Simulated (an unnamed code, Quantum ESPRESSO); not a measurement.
**CdF2: band edges in two programs**

Aim: do two plane-wave programs agree on the gap, masses and deformation potentials of CdF2?

Method: DFT LDA, scalar-relativistic, plane waves, GBRV ultrasoft pseudopotentials, in the first sound run; inputs show where later runs differ, in Quantum ESPRESSO 7.5 and the unnamed code.

**1. The starting structure**

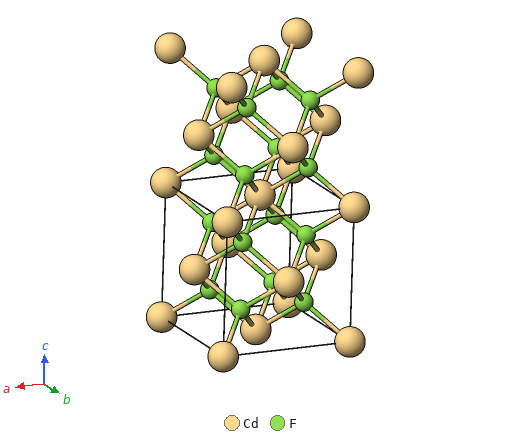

The cell as given, from a free direction (cadmium orange, fluorine green). 1×1×2 cells are drawn. This picture shows the conventional cell, with its axes. Some periodic images of atoms are drawn too.

**2. Ground state, Quantum ESPRESSO**

The self-consistent density of the unstrained cell, on which its band runs build.

File scf.in:

```
&control
   calculation = 'scf'
   prefix = 'x'
   outdir = './tmp'
   pseudo_dir = './pseudo'
   tprnfor = .true.
   tstress = .true.
/
&system
   ibrav = 0
   nat = 3
   ntyp = 2
   ecutwfc = 45.0
   ecutrho = 270.0
   occupations = 'fixed'
   nbnd = 15
/
&electrons
   conv_thr = 1.0d-12
   mixing_beta = 0.7
   electron_maxstep = 100
/
ATOMIC_SPECIES
 Cd    112.4140  Cd.upf
 F      18.9984  F.upf
CELL_PARAMETERS angstrom
     0.000000000    2.653749197    2.653749197
     2.653749197    0.000000000    2.653749197
     2.653749197    2.653749197    0.000000000
ATOMIC_POSITIONS crystal
 Cd     0.000000000   0.000000000   0.000000000
 F      0.250000000   0.250000000   0.250000000
 F      0.750000000   0.750000000   0.750000000
K_POINTS automatic
 6 6 6 0 0 0
```

The run is started by

```bash
$ OMP_NUM_THREADS=1 mpirun -n 4 pw.x -nk 4 -in scf.in > scf.out
```

The log of the run:

```text
Program PWSCF v.7.5

     This program is part of the open-source Quantum ESPRESSO suite
     for quantum simulation of materials; please cite
         "P. Giannozzi et al., J. Phys.:Condens. Matter 21 395502 (2009);
         "P. Giannozzi et al., J. Phys.:Condens. Matter 29 465901 (2017);
         "P. Giannozzi et al., J. Chem. Phys. 152 154105 (2020);
     in publications or presentations arising from this work. More details at

     Message from routine setup:
     using ibrav=0 with symmetry is DISCOURAGED, use correct ibrav instead

     G-vector sticks info
     --------------------
     sticks:   dense  smooth     PW     G-vecs:    dense   smooth      PW
     Sum         931     625    199                18883    10177    1807

     Using Slab Decomposition

     bravais-lattice index     =            0
     lattice parameter (alat)  =       7.0921  a.u.
     unit-cell volume          =     252.2355 (a.u.)^3
     number of atoms/cell      =            3
     number of atomic types    =            2
     number of electrons       =        26.00
     number of Kohn-Sham states=           15
     kinetic-energy cutoff     =      45.0000  Ry
     charge density cutoff     =     270.0000  Ry
     scf convergence threshold =      1.0E-12
     mixing beta               =       0.7000
     number of iterations used =            8  plain     mixing
     Exchange-correlation=  SLA  PZ   NOGX NOGC
                           (   1   1   0   0   0   0   0)

     celldm(1)=   7.092082  celldm(2)=   0.000000  celldm(3)=   0.000000
     celldm(4)=   0.000000  celldm(5)=   0.000000  celldm(6)=   0.000000

     crystal axes: (cart. coord. in units of alat)
               a(1) = (   0.000000   0.707107   0.707107 )
               a(2) = (   0.707107   0.000000   0.707107 )
               a(3) = (   0.707107   0.707107   0.000000 )

     reciprocal axes: (cart. coord. in units 2 pi/alat)
               b(1) = ( -0.707107  0.707107  0.707107 )
               b(2) = (  0.707107 -0.707107  0.707107 )
               b(3) = (  0.707107  0.707107 -0.707107 )

     PseudoPot. # 1 for Cd read from file:
     ./pseudo/Cd.upf
     Pseudo is Ultrasoft + core correction, Zval = 12.0
     Using radial grid of  889 points,  6 beta functions with:
                l(1) =   0
                l(2) =   0
                l(3) =   1
                l(4) =   1
                l(5) =   2
                l(6) =   2
     Q(r) pseudized with  6 coefficients,  rinner =    1.000   1.000   1.000
                                                       1.000   1.000

     PseudoPot. # 2 for F  read from file:
     ./pseudo/F.upf
     Pseudo is Ultrasoft, Zval =  7.0
     Using radial grid of  799 points,  4 beta functions with:
                l(1) =   0
                l(2) =   0
                l(3) =   1
                l(4) =   1
     Q(r) pseudized with  8 coefficients,  rinner =    0.950   0.950   0.950

     atomic species   valence    mass     pseudopotential
     Cd               12.00   112.41400     Cd( 1.00)
     F                 7.00    18.99840     F ( 1.00)

     48 Sym. Ops., with inversion, found

   Cartesian axes

     site n.     atom                  positions (alat units)
         1        Cd     tau(   1) = (   0.0000000   0.0000000   0.0000000  )
         2        F      tau(   2) = (   0.3535534   0.3535534   0.3535534  )
         3        F      tau(   3) = (   1.0606602   1.0606602   1.0606602  )

     number of k points=    16
                       cart. coord. in units 2pi/alat
        k(    1) = (   0.0000000   0.0000000   0.0000000), wk =   0.0092593
        k(    2) = (   0.1178511   0.1178511  -0.1178511), wk =   0.0740741
        k(    3) = (   0.2357023   0.2357023  -0.2357023), wk =   0.0740741
        k(    4) = (  -0.3535534  -0.3535534   0.3535534), wk =   0.0370370
        k(    5) = (   0.2357023   0.0000000  -0.0000000), wk =   0.0555556
        k(    6) = (   0.3535534   0.1178511  -0.1178511), wk =   0.2222222
        k(    7) = (  -0.2357023  -0.4714045   0.4714045), wk =   0.2222222
        k(    8) = (  -0.1178511  -0.3535534   0.3535534), wk =   0.2222222
        k(    9) = (   0.0000000  -0.2357023   0.2357023), wk =   0.1111111
        k(   10) = (   0.4714045   0.0000000  -0.0000000), wk =   0.0555556
        k(   11) = (  -0.1178511  -0.5892557   0.5892557), wk =   0.2222222
        k(   12) = (  -0.0000000  -0.4714045   0.4714045), wk =   0.1111111
        k(   13) = (  -0.7071068   0.0000000   0.0000000), wk =   0.0277778
        k(   14) = (  -0.2357023  -0.4714045   0.7071068), wk =   0.2222222
        k(   15) = (  -0.1178511  -0.3535534   0.5892557), wk =   0.2222222
        k(   16) = (  -0.7071068   0.2357023   0.0000000), wk =   0.1111111

     Dense  grid:    18883 G-vectors     FFT dimensions: (  40,  40,  40)

     Smooth grid:    10177 G-vectors     FFT dimensions: (  32,  32,  32)

     Initial potential from superposition of free atoms

     starting charge      25.5000, renormalised to      26.0000

     negative rho (up, down):  2.067E-02 0.000E+00
     Starting wfcs are   17 randomized atomic wfcs

     per-process dynamical memory:    21.3 Mb

     Self-consistent Calculation

     iteration #  1     ecut=    45.00 Ry     beta= 0.70
     Davidson diagonalization with overlap
     ethr =  1.00E-02,  avg # of iterations =  2.2

     Threshold (ethr) on eigenvalues was too large:
     Diagonalizing with lowered threshold

     Davidson diagonalization with overlap
     ethr =  3.31E-04,  avg # of iterations =  1.6

     negative rho (up, down):  2.052E-02 0.000E+00

     total energy              =    -211.76029489 Ry
     estimated scf accuracy    <       0.08366531 Ry

     iteration #  2     ecut=    45.00 Ry     beta= 0.70
     Davidson diagonalization with overlap
     ethr =  3.22E-04,  avg # of iterations =  2.1

     negative rho (up, down):  2.071E-02 0.000E+00

     total energy              =    -211.77555386 Ry
     estimated scf accuracy    <       0.08195817 Ry

     iteration #  3     ecut=    45.00 Ry     beta= 0.70
     Davidson diagonalization with overlap
     ethr =  3.15E-04,  avg # of iterations =  2.0

     negative rho (up, down):  2.073E-02 0.000E+00

     total energy              =    -211.79234184 Ry
     estimated scf accuracy    <       0.00077221 Ry

     iteration #  4     ecut=    45.00 Ry     beta= 0.70
     Davidson diagonalization with overlap
     ethr =  2.97E-06,  avg # of iterations =  3.0

     negative rho (up, down):  2.073E-02 0.000E+00

     total energy              =    -211.79240512 Ry
     estimated scf accuracy    <       0.00006960 Ry

     iteration #  5     ecut=    45.00 Ry     beta= 0.70
     Davidson diagonalization with overlap
     ethr =  2.68E-07,  avg # of iterations =  4.7

     negative rho (up, down):  2.075E-02 0.000E+00

     total energy              =    -211.79244943 Ry
     estimated scf accuracy    <       0.00000132 Ry

     iteration #  6     ecut=    45.00 Ry     beta= 0.70
     Davidson diagonalization with overlap
     ethr =  5.09E-09,  avg # of iterations =  5.0

     negative rho (up, down):  2.075E-02 0.000E+00

     total energy              =    -211.79245027 Ry
     estimated scf accuracy    <       0.00000053 Ry

     iteration #  7     ecut=    45.00 Ry     beta= 0.70
     Davidson diagonalization with overlap
     ethr =  2.03E-09,  avg # of iterations =  2.0

     negative rho (up, down):  2.076E-02 0.000E+00

     total energy              =    -211.79245035 Ry
     estimated scf accuracy    <          7.7E-09 Ry

     iteration #  8     ecut=    45.00 Ry     beta= 0.70
     Davidson diagonalization with overlap
     ethr =  2.97E-11,  avg # of iterations =  4.5

     negative rho (up, down):  2.076E-02 0.000E+00

     total energy              =    -211.79245036 Ry
     estimated scf accuracy    <          6.1E-10 Ry

     iteration #  9     ecut=    45.00 Ry     beta= 0.70
     Davidson diagonalization with overlap
     ethr =  2.35E-12,  avg # of iterations =  3.6

     negative rho (up, down):  2.076E-02 0.000E+00

     total energy              =    -211.79245036 Ry
     estimated scf accuracy    <          1.5E-10 Ry

     iteration # 10     ecut=    45.00 Ry     beta= 0.70
     Davidson diagonalization with overlap
     ethr =  5.76E-13,  avg # of iterations =  2.4

     negative rho (up, down):  2.076E-02 0.000E+00

     End of self-consistent calculation

          k = 0.0000 0.0000 0.0000 (  1243 PWs)   bands (ev):

   -15.7672 -14.4531  -0.7940  -0.7940  -0.7940   0.7128   0.7128   3.8320
     3.8320   3.8320   4.6028   4.6028   4.6028   7.9056  17.4604

          k = 0.1179 0.1179-0.1179 (  1291 PWs)   bands (ev):

   -15.6645 -14.5440  -0.6784  -0.6784  -0.4629   0.6732   0.6732   3.0655
     3.6642   3.6642   4.2847   4.5911   4.5911   8.9323  16.3410

          k = 0.2357 0.2357-0.2357 (  1272 PWs)   bands (ev):

   -15.4039 -14.7746  -0.4664  -0.4664   0.3642   0.6927   0.6927   2.1260
     3.1925   3.1925   3.2690   4.6283   4.6283  10.8972  14.8510

          k =-0.3536-0.3536 0.3536 (  1260 PWs)   bands (ev):

   -15.1224 -15.0380  -0.3876  -0.3876   0.7949   0.7949   0.9874   1.9211
     2.3902   2.8807   2.8807   4.6594   4.6594  12.2331  13.8859

          k = 0.2357 0.0000-0.0000 (  1303 PWs)   bands (ev):

   -15.6347 -14.5669  -0.6237  -0.6237  -0.3666   0.4983   0.7478   2.9183
     3.4637   3.4637   4.5618   4.5895   4.5895   9.1490  16.1479

          k = 0.3536 0.1179-0.1179 (  1296 PWs)   bands (ev):

   -15.4411 -14.7297  -0.4052  -0.4032   0.2455   0.3223   0.7812   2.1168
     2.9642   3.0331   4.2037   4.5445   4.6638  10.6689  15.2107

          k =-0.2357-0.4714 0.4714 (  1286 PWs)   bands (ev):

   -15.1724 -14.9704  -0.3294  -0.2446   0.5316   0.7771   0.8717   1.5652
     2.6114   2.6693   3.4716   4.5667   4.6978  12.2904  14.3942

          k =-0.1179-0.3536 0.3536 (  1287 PWs)   bands (ev):

   -15.2555 -14.8963  -0.3905  -0.2502   0.5506   0.6775   0.8177   1.5451
     2.8414   3.0091   3.3113   4.5808   4.6531  11.8474  14.7359

          k = 0.0000-0.2357 0.2357 (  1293 PWs)   bands (ev):

   -15.5145 -14.6721  -0.5410  -0.4866   0.0121   0.5310   0.7273   2.2964
     3.2327   3.4885   3.9934   4.5370   4.6084  10.1368  15.5899

          k = 0.4714 0.0000-0.0000 (  1283 PWs)   bands (ev):

   -15.3547 -14.7832  -0.2268  -0.1227  -0.1227   0.5517   0.8184   2.0470
     2.4226   2.4226   4.4400   4.7759   4.7759  11.3926  14.8488

          k =-0.1179-0.5893 0.5893 (  1278 PWs)   bands (ev):

   -15.2030 -14.9057  -0.4468   0.1240   0.2696   0.7703   0.8205   1.5746
     2.1019   2.3491   4.2312   4.6097   4.8203  12.6652  14.8236

          k =-0.0000-0.4714 0.4714 (  1292 PWs)   bands (ev):

   -15.0694 -15.0457  -0.3381   0.1031   0.5031   0.6063   0.6779   1.3425
     2.4962   2.8551   3.4635   4.5606   4.7418  12.8209  15.4371

          k =-0.7071 0.0000 0.0000 (  1298 PWs)   bands (ev):

   -15.2062 -14.8862  -0.6897   0.3712   0.3712   0.8541   1.0606   1.6599
     1.6599   1.8410   4.3444   4.8957   4.8957  13.0607  14.5516

          k =-0.2357-0.4714 0.7071 (  1278 PWs)   bands (ev):

   -15.2620 -14.8729  -0.2999  -0.0776   0.1695   0.6770   0.8011   1.5360
     2.6542   2.7102   3.9771   4.4105   4.8078  11.9777  14.9958

          k =-0.1179-0.3536 0.5893 (  1280 PWs)   bands (ev):

   -15.0682 -15.0469  -0.2513   0.0383   0.3916   0.5794   0.7564   1.3630
     2.4377   3.0762   3.3661   4.3813   4.8736  12.8500  15.0861

          k =-0.7071 0.2357 0.0000 (  1280 PWs)   bands (ev):

   -15.1289 -14.9690  -0.4014   0.3770   0.4230   0.4365   0.6795   1.3909
     2.2251   2.5845   4.0770   4.2652   4.9714  13.1214  15.6045

     highest occupied, lowest unoccupied level (ev):     4.9714    7.9056

!    total energy              =    -211.79245036 Ry
     estimated scf accuracy    <          5.4E-13 Ry

     The total energy is the sum of the following terms:
     one-electron contribution =     -56.75696948 Ry
     hartree contribution      =      50.51936102 Ry
     xc contribution           =     -57.41699041 Ry
     ewald contribution        =    -148.13785149 Ry

     convergence has been achieved in  10 iterations

     negative rho (up, down):  2.076E-02 0.000E+00

     Forces acting on atoms (cartesian axes, Ry/au):

     atom    1 type  1   force =     0.00000000    0.00000000    0.00000000
     atom    2 type  2   force =    -0.00000000    0.00000000   -0.00000000
     atom    3 type  2   force =     0.00000000   -0.00000000    0.00000000

     Total force =     0.000000     Total SCF correction =     0.000000

     Computing stress (Cartesian axis) and pressure

     negative rho (up, down):  2.076E-02 0.000E+00
          total   stress  (Ry/bohr**3)                   (kbar)     P=        0.74
   0.00000503   0.00000000   0.00000000            0.74        0.00        0.00
   0.00000000   0.00000503   0.00000000            0.00        0.74        0.00
   0.00000000   0.00000000   0.00000503            0.00        0.00        0.74

     Writing all to output data dir ./tmp/x.save/ :
     XML data file, charge density, pseudopotentials, collected wavefunctions

   JOB DONE.
```

Wall time 2.7 s (4 MPI ranks of Arm Neoverse V1, shared host); peak memory 0.08 GiB; 11 s of CPU time.

Numbers from this step:

```yaml
free_energy: -2881.5831 eV
energy_per_atom: -960.5277 eV
volume_per_atom: 12.46 Å³
pressure: 0.074 GPa
gap_on_the_ground_state_mesh: 2.934 eV
```

At this level the gap is 2.93 eV on the k-mesh of the self-consistent run, which can miss the band edges.

(Continued in part 2 of 4.)

[Launcher and loader lines and one remark on files are left out of these logs.]

[Logs are printed without paths, hosts, clocks, repeated set-up lines and the standing remarks that a program may print on its own settings, such as how far it seeks lower states.]

[Hosts, paths, dates, database ids (printed as entryN), source tags and the programs' standing remarks are cut or masked in the printed files.]
